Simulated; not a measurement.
# Charge state 0 of V_i (tetrahedral) in Si (Fd-3m), part 2 of 2

One charge state (0) of a interstitial in Si (Fd-3m), run in a cell of 64 host atoms with 1 V put in.

Plane-wave PAW DFT, PBE; relaxation and single points of a defect supercell.

So far: The structure; Geometry, PBE.

## (2) Geometry, PBE (continued)

Level of this step: plane-wave PAW DFT, PBE; relaxation of all atoms of a defect supercell.

The steps of the relaxation:

```csv
step,energy less that of the first step (eV),largest force component (eV/Å)
1,0.0000,1.0965
2,-0.9150,0.3531
3,-0.8943,0.7388
4,-1.0091,0.0710
5,-0.9596,0.2874
6,-1.0143,0.0386
7,-1.0102,0.0892
8,-1.0182,0.0253
9,-1.0164,0.0487
10,-1.0195,0.0097
11,-1.0196,0.0066
```

Relaxation steps 3, 5, 7, 9 were tried and not accepted.

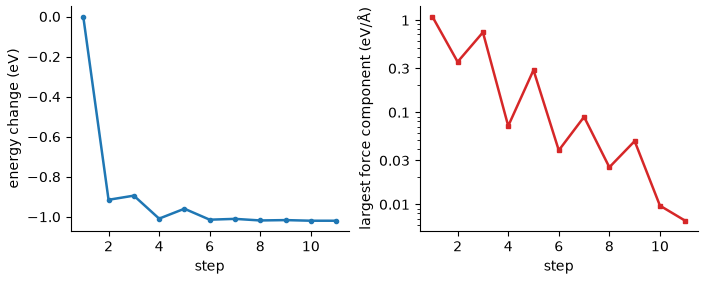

Energy and largest force along the relaxation.

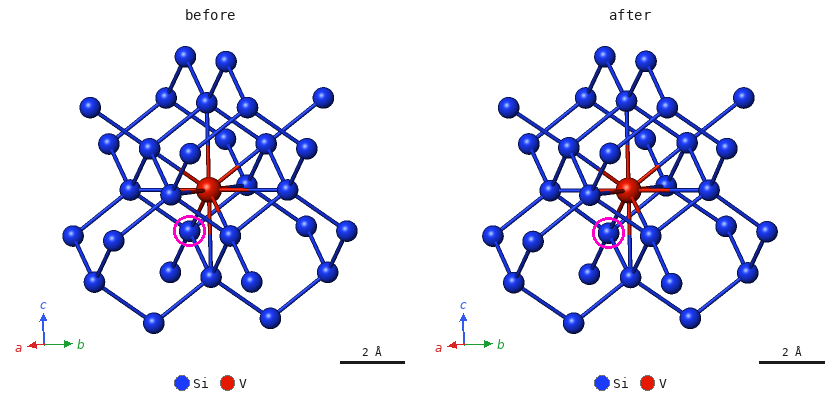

Before and after: the atoms that start within 5 Å of the centre. Si16, which moves most, is ringed if it is among them.

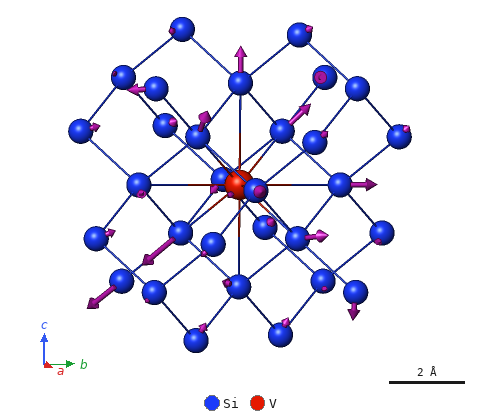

Displacements in the relaxation from the typed sites near the centre, exaggerated, the mean shift taken out; the longest in the cell stands for 0.09 Å.

The atoms that moved most (Å, from the sites as typed, ahead of the random displacement, the mean shift of all atoms taken out):

```csv
atom,dx,dy,dz,length
Si16,-0.053,-0.054,-0.055,0.093
Si12,-0.047,-0.047,-0.046,0.081
Si31,0.007,0.040,0.040,0.057
Si46,0.040,0.007,0.040,0.057
Si61,0.039,0.039,0.007,0.055
Si59,0.053,0.000,0.001,0.053
Si58,0.000,0.053,0.001,0.053
Si49,0.000,0.000,0.053,0.053
```

The largest force component ends at 0.0066 eV/Å, within the tolerance of 0.01 eV/Å. The energy fell by 1.02 eV, counted from the randomly displaced start.

Neighbours of V65 at the end:

| atom | distance (Å) |
| --- | --- |
| Si61 | 2.414 |
| Si46 | 2.415 |
| Si31 | 2.415 |
| Si16 | 2.450 |
| Si27 | 2.721 |
| Si42 | 2.721 |
| Si57 | 2.724 |
| Si49 | 2.794 |
| Si59 | 2.795 |
| Si58 | 2.796 |

## (3) Single point

Defect states can disperse in a cell of this size, so the energy is taken again at a 2×2×2 shifted mesh, on the relaxed structure. This run also reports how far each state near the gap is spread, and the spin density at the nuclei.

The sampling is now a 2×2×2 shifted mesh.

Input file q0_M1.point/input.yaml:

```yaml
crystal:
  checkpoint: "../q0_M1.relax_smeared.run"
  host: checkpoint
basis:
  ecutwfc: 420
  xc_grid: 2
hamiltonian:
  xc: pbe
kpoints:
  mp_grid: { grid: [2, 2, 2], shift: [0.5, 0.5, 0.5] }
magnetization:
  spin_polarized: true
  initial_magnetization: 1
  spin_locking: { lock_magnetization: hard }
scf:
  occupations: { method: fermi_dirac, width: 0.01 }
  max_iter: 100
output:
  forces: true
  eigenvalues: true
  charged_corrections:
    epsilon: 12.98
    static_epsilon: 12.98
    defect_position: [0.5, 0.5, 0.750332]
  eigenstates: { localisation: true }
  populations: true
  efg: {}
  band_densities: [{ bands: [v1, v1] }, { bands: [c1, c1] }]
  write_density: true
  write_potential: true
  volumetric_format: npy
checkpoint:
  read: "../q0_M1.relax_smeared.run"
  write: "../q0_M1.point.run"
  compress: false
  write_wavefunctions: false
  write_every: 100000
```

Command:

```bash
dft run input.yaml --threads 4 --pin off --max-ram 9420MiB --backend cpu --events-out ev --progress --plain --runs-dir out
```

Numbers of over 12 decimals in the logs are rounded to 6 here.

Output:

```text
[...]
crystal.checkpoint: the structure is that of <dir>, a `relax` run, at its step 11: its result, under pbe at a charge of 0 e; 65 atoms read, 1 with a starting moment; crystal.structure_sha256 for this input is
[...]
Crystal: 65 atoms, lattice volume = 1309.184 Å³
Basis set: ecut = 420 eV, 25677 PW (Γ), exchange–correlation on 150×150×150 points (8 copies of the dense FFT grid, shifted against one another)
Bands: 200, of which v1, the nominal top of the filled ones, is band 135 counted from 1 (134 counted from 0)
Symmetry: 1 space group operations
[...]
k-points: 4 of 8 (time reversal used)
[...]
Stability of the state it starts from, as read at its close in the collinear treatment: not read negative (Ritz values of 1 − χ₀K, real part plus size of imaginary part, from 0.63 to 0.97, by its mixing steps under no symmetry); [...]
Starting moments: Σ|m| = 1 μB on 1 of 65 sites; this step starts from the density that it was given
[...]
iter 1 solved again at ethr=2.72e-4 eV; its pass at ethr=3.10e-3 eV (dr2=7.31e-1 eV) is discarded
SCF iter   1: F=—  HF=-43602.383896 eV  |F-HF|=—  |Δ(HF+E_count)|=         —  Δρ=3.74e-3 (↑3.74e-3 ↓1.74e-3)  dr2=7.31e-1  dr2_m=2.00e-2  M=1.000 μB ∫|m|=1.173 μB  β_m=0.30  ethr=2.72e-4  ⟨swp⟩=5.0  Hψ=9857  notcnv=0
[...]
spin=Collinear: Resta preconditioning applied to the charge; magnetization (m = ρ↑ − ρ↓) channel mixes plain (no charge-response kernel on spin).
SCF iter   2: F=—  HF=-43602.426878 eV  |F-HF|=—  |Δ(HF+E_count)|=   4.30e-2  Δρ=4.58e-3 (↑3.36e-3 ↓4.58e-3)  dr2=1.67e0  dr2_m=7.01e-3  M=1.000 μB ∫|m|=1.184 μB  β_m=0.18  ethr=2.72e-4  ⟨swp⟩=4.0  Hψ=3788  notcnv=0
[...]
SCF iter  13: F=-43602.351081 eV  HF=-43602.351081 eV  |F-HF|=1.98e-9  |Δ(HF+E_count)|=   1.49e-9  Δρ=2.30e-7 (↑2.30e-7 ↓2.07e-7)  dr2=2.79e-9  dr2_m=3.95e-10  M=1.000 μB ∫|m|=1.326 μB  ethr=1.09e-11  ⟨swp⟩=7.0  Hψ=6814  notcnv=0
SCF 1 converged in 13 iterations: F = -43602.351081 eV  dr2 = 2.79e-9
[...]
SCF converged after 13 iterations
[...]
Magnetization: 1.0000 μB (135.0000 up, 134.0000 down)
Absolute magnetization: 1.3294 μB (∫|ρ↑−ρ↓|, with the PAW one-centre terms)
[...]
Per-site moments (μB) at R_I (Å): [(0.000205178, 0.976931), (0.00213574, 0.976934), (0.00213861, 0.976959), [... 62 left out ...]
Free energy (F): -43602.351081 eV
[...]
Internal energy: -43602.350153 eV  (E = F + TS)
E sigma→0 (E₀):  -43602.350617 eV
Entropy (-TS):   -0.000928 eV (-0.014 meV/atom)
Fermi energy:    6.656388 (↑ 6.741991, ↓ 6.656388) eV
[...]
--- Forces (eV/Å), atoms counted from 1 ---
  atom   1  Si     0.03363522     0.03126123    -0.04709582
  atom   2  Si     0.04522522     0.07619236     0.04274122
  [... 13 atoms left out ...]
  atom  16  Si    -0.22113917    -0.22039909    -0.22319452
  [... 10 atoms left out ...]
  atom  27  Si     0.11474159     0.01340298     0.01423055
  [... 3 atoms left out ...]
  atom  31  Si    -0.08692625     0.02452386     0.02859073
  [... 10 atoms left out ...]
  atom  42  Si     0.01299804     0.11465953     0.01351545
  [... 3 atoms left out ...]
  atom  46  Si     0.02449833    -0.08607813     0.02865344
  [... 2 atoms left out ...]
  atom  49  Si     0.00147492     0.00183127    -0.06461530
  [... 7 atoms left out ...]
  atom  57  Si     0.01273959     0.01277360     0.11532921
  atom  58  Si     0.00225627    -0.06450495     0.00142109
  [... 2 atoms left out ...]
  atom  61  Si     0.02438214     0.02564956    -0.08582018
  [... 3 atoms left out ...]
  atom  65  V      0.12166565     0.12245079     0.11625597
  max |Σ_I F_I| component: 3.22e-6 eV/Å
--- PAW observables at the nuclei: V_zz in 10²¹ V/m², potentials from the cell's mean, atoms counted from 1 ---
  [... 30 lines on atoms farther from the defect left out ...]
  atom  16  Si V_zz =    -3.481478   η = 0.0056   by run symmetry: allowed
            electrostatic potential = -1358.130128 V   contact ρ = 12810.744953 e/Å³   contact ρ_s (e/Å³): all electrons -0.133498, valence -0.131156
  [... 20 lines on atoms farther from the defect left out ...]
  atom  27  Si V_zz =    -0.457468   η = 0.7265   by run symmetry: allowed
[...]
atom  31  Si V_zz =    -4.166061   η = 0.2258   by run symmetry: allowed
[...]
atom  42  Si V_zz =    -0.458259   η = 0.7314   by run symmetry: allowed
[...]
atom  46  Si V_zz =    -4.168081   η = 0.2247   by run symmetry: allowed
[...]
atom  49  Si V_zz =    +1.296711   η = 0.4324   by run symmetry: allowed
[...]
atom  57  Si V_zz =    -0.449590   η = 0.9138   by run symmetry: allowed
[...]
atom  58  Si V_zz =    +1.304414   η = 0.4325   by run symmetry: allowed
[...]
atom  61  Si V_zz =    -4.174573   η = 0.2184   by run symmetry: allowed
[...]
atom  65  V  V_zz =    +1.505562   η = 0.0530   by run symmetry: allowed
[...]
--- Band table (eV; the first three rows and the last of 8) ---
[...]
[... further k-points left out ...]
--- Löwdin populations: 65 sites ---
  site symbol       q [e]    m [muB]
     0     Si      3.9635    -0.0001
     1     Si      3.9625     0.0041
  [... 13 atoms left out ...]
    15     Si      3.9137    -0.0232
  [... 10 atoms left out ...]
    26     Si      4.0179     0.0653
  [... 3 atoms left out ...]
    30     Si      3.9210    -0.0070
  [... 10 atoms left out ...]
    41     Si      4.0179     0.0652
  [... 3 atoms left out ...]
    45     Si      3.9210    -0.0070
  [... 2 atoms left out ...]
    48     Si      4.0422    -0.0000
  [... 7 atoms left out ...]
    56     Si      4.0187     0.0626
    57     Si      4.0422    -0.0001
  [... 2 atoms left out ...]
    60     Si      3.9215    -0.0068
  [... 3 atoms left out ...]
    64      V     12.5614     0.7602
  spilling = 0.010022 (of n_electrons = 269.000000)
--- Band densities, each state counted as filled ---
  window                                       electrons  max residual (eV)  cut levels
  bands: [v1, v1]                    1.000000 + 1.000000             3.4e-4           0
  bands: [c1, c1]                    1.000000 + 1.000000             4.5e-4           1
```

The job ended after 3.4 min (4 threads of Arm Neoverse V2, shared host; peak memory 5.2 GiB; 13 min of CPU time).

Under PBE at a 2×2×2 shifted mesh the largest force component on this structure is 0.22 eV/Å, so it isn't at rest in these settings.

From eigenstates.tsv, first k-point; energies on the run's zero. The participation number counts the atoms that a state is spread over, of 65; bands count from 0.

```
spin  band  energy (eV)  occupation  participation  largest share on  share
down   128        5.308        1.00           49.8              Si56   0.04
down   129        5.424        1.00           55.0              Si32   0.02
down   130        5.799        1.00           59.0               V65   0.04
down   131        5.799        1.00           59.0               V65   0.04
down   132        6.612        0.99            9.7               V65   0.30
down   133        6.614        0.98            9.7               V65   0.30
down   134        6.689        0.04            9.3               V65   0.30
down   135        7.091        0.00           24.8               V65   0.16
down   136        7.092        0.00           24.9               V65   0.16
down   137        7.260        0.00           43.9               V65   0.10
down   138        7.518        0.00           19.6               V65   0.20
  up   129        5.423        1.00           55.0               Si8   0.02
  up   130        5.773        1.00           53.4               V65   0.06
  up   131        5.773        1.00           53.4               V65   0.06
  up   132        6.152        1.00            5.0               V65   0.43
  up   133        6.462        1.00            8.5               V65   0.32
  up   134        6.464        1.00            8.5               V65   0.32
  up   135        7.026        0.00           17.7               V65   0.20
  up   136        7.027        0.00           17.7               V65   0.20
  up   137        7.176        0.00           55.2               V65   0.06
  up   138        7.422        0.00           18.3               V65   0.21
  up   139        7.422        0.00           18.2               V65   0.21
```

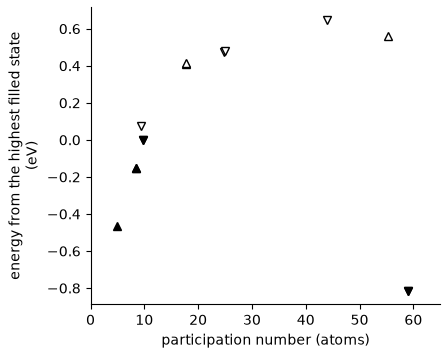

States next to the filling edge at the first k-point: energy against spread. Filled marks are occupied, open marks empty; triangles up and down are the spins.

Under PBE at the first k-point of a 2×2×2 shifted mesh, the highest filled state is spin down, spread over 10 of 65 atoms, and the lowest empty one, 0.07 eV above it, is spin down, spread over 9 of 65 atoms.

Löwdin populations of the atoms near the centre, and their excess over far atoms of the same element, which can also hold differences between inequivalent host sites (the log counts sites from 0):

```csv
atom,distance from the centre (Å),electrons,excess
V65,0.02,12.561,-
Si31,2.40,3.921,-0.043
Si46,2.40,3.921,-0.043
Si61,2.42,3.922,-0.042
Si16,2.46,3.914,-0.050
Si27,2.72,4.018,0.054
Si42,2.72,4.018,0.054
Si57,2.74,4.019,0.055
```

The largest moments in the atoms' spheres: V65 0.59, Si27 0.02, Si42 0.02, Si57 0.02, Si12 0.02, Si64 0.00 μB.

Isotropic hyperfine couplings from the contact spin densities (Fermi contact term with core polarisation, no dipolar part), the largest:

```csv
atom,isotope,distance from the centre (Å),contact spin density (e/Å³),A (MHz)
V65,51V,0.02,-0.379,-66.1
Si12,29Si,4.82,0.313,-41.2
Si61,29Si,2.42,-0.163,21.5
Si46,29Si,2.40,-0.161,21.2
Si31,29Si,2.40,-0.161,21.2
Si16,29Si,2.46,-0.133,17.6
Si40,29Si,5.93,0.0904,-11.9
Si24,29Si,5.93,0.0904,-11.9
Si64,29Si,5.95,0.0904,-11.9
Si48,29Si,4.55,0.0669,-8.8
```

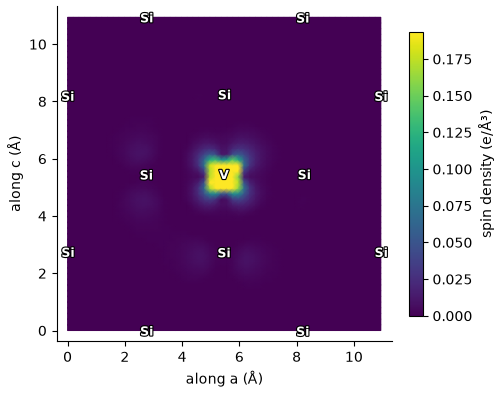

Spin density in the ac plane at fractional y = 0.500, through the centre, with atoms of Si and V within 0.45 Å of it.

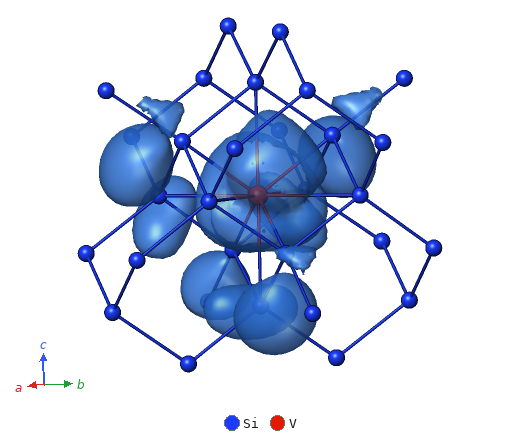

Surface of spin density = 0.0034 e/Å³, which holds about 70 % of the integral of its size. Atoms within 5.5 Å of the centre are drawn.

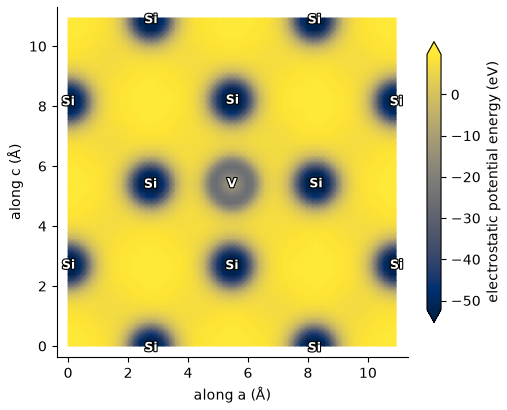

Electrostatic potential energy in the ac plane at fractional y = 0.500, through the centre, with atoms of Si and V within 0.45 Å of it. With pseudopotentials it is smooth inside the atoms' cores, unlike the true potential.

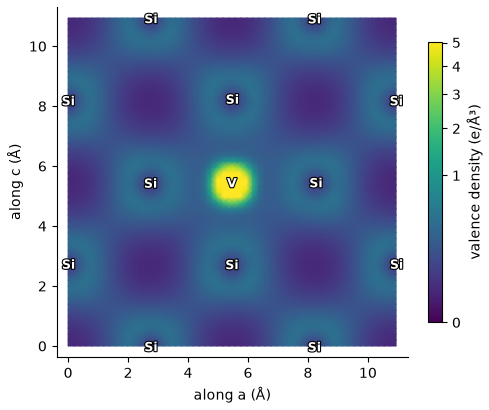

Valence density in the ac plane at fractional y = 0.500, through the centre, with atoms of Si and V within 0.45 Å of it. It is the smooth field of the valence electrons, not physical close to the nuclei. The colour scale is stretched toward low values.

## (4) Outcome

```json
{
 "charge": "0",
 "total moment": "1.00 μB, locked in the input",
 "energy gained in the first finished relaxation of this state as set up": "1.02 eV, from the start as set up",
 "largest displacement from the places given at the start": "0.09 Å",
 "neighbours of V65": "Si 2.41, Si 2.41, Si 2.41, Si 2.45, Si 2.72, Si 2.72, Si 2.72 Å",
 "highest filled state at the first k-point": "spin down, spread over 10 of 65 atoms",
 "lowest empty state at the first k-point": "0.07 eV above it, spin down, spread over 9 of 65 atoms",
 "largest moment in an atom's sphere": "0.59 μB on V65"
}
```

What this shows: At charge 0 the cell relaxes by 1.02 eV from its start (a figure that depends in part on that start) in its first finished relaxation; after the last one (PBE) atoms stand up to 0.09 Å from the places given at the start; at the first k-point the highest filled state is spread over 10 of 65 atoms and the lowest empty one lies 0.07 eV above it. place-levels (PBE) holds charge 0 at 1 μB. The energy fell by 1.020 eV from the randomly displaced start; against the sites as typed, Si16 ends farthest off, by 0.09 Å, once the mean shift is taken out. Keep in mind: PBE makes the gap too small and tends to spread out bound carriers; force components of up to 0.22 eV/Å remain in a run at the final settings.

[Logs are printed without paths, hosts, clocks, repeated set-up lines and the standing remarks that a program may print on its own settings, such as how far it seeks lower states.]

[Hosts, paths, dates, database ids (printed as entryN), source tags and the programs' standing remarks are cut or masked in the printed files.]

[A defect's name tells the site on which it was built; relaxed atoms can leave that site.]

[For some hosts the program warned that the k-mesh of the response run may be too coarse for force constants and the static dielectric constant; such warnings are not shown here.]
